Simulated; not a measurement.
# ScAl₃: thermal expansion from first principles

ScAl₃, cubic, space group Pm3̄m (No. 221), with a = 4.071 Å. Computed with PBEsol phonons in the quasi-harmonic approximation.

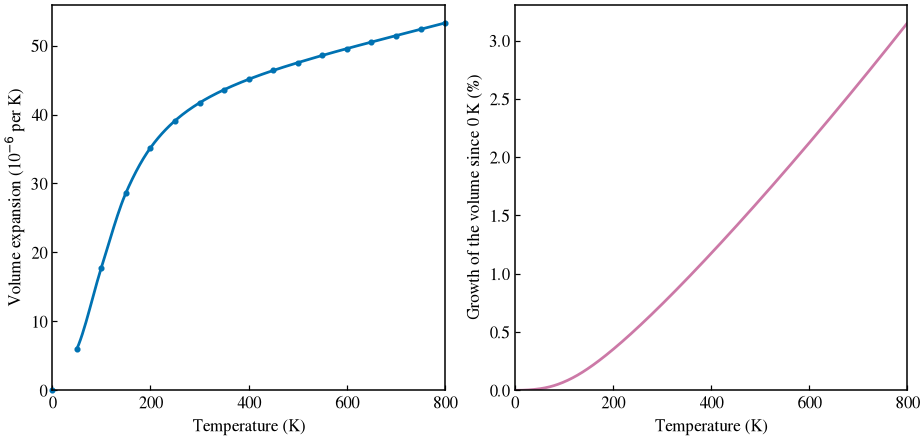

At 300 K the volume grows by 41.7 × 10⁻⁶ per kelvin, which is 13.9 × 10⁻⁶ for a length. From 0 to 800 K the volume grows by 3.15 % in all. These are quasi-harmonic values: phonons at several volumes, no other anharmonic effects.

Measured cost of this study's runs, whether or not they are used above (unnamed code, PBEsol, ScAl3, 4 atoms), all on 8 threads of Arm Neoverse V2, shared host:

| run | k-mesh | cutoff | q-mesh | runs | wall time |
| --- | --- | --- | --- | --- | --- |
| SCF | 4×4×4 | 420 eV | – | 1 | 0.3 s |
| cell relaxation | 10×10×10 | 420 eV | – | 2 | 1.8 s each |
| cell relaxation | 10×10×10 | 550 eV | – | 1 | 1.3 s |
| DFPT phonons and thermal expansion | 10×10×10 | 550 eV | 2×2×2 | 1 | 5.7 min |
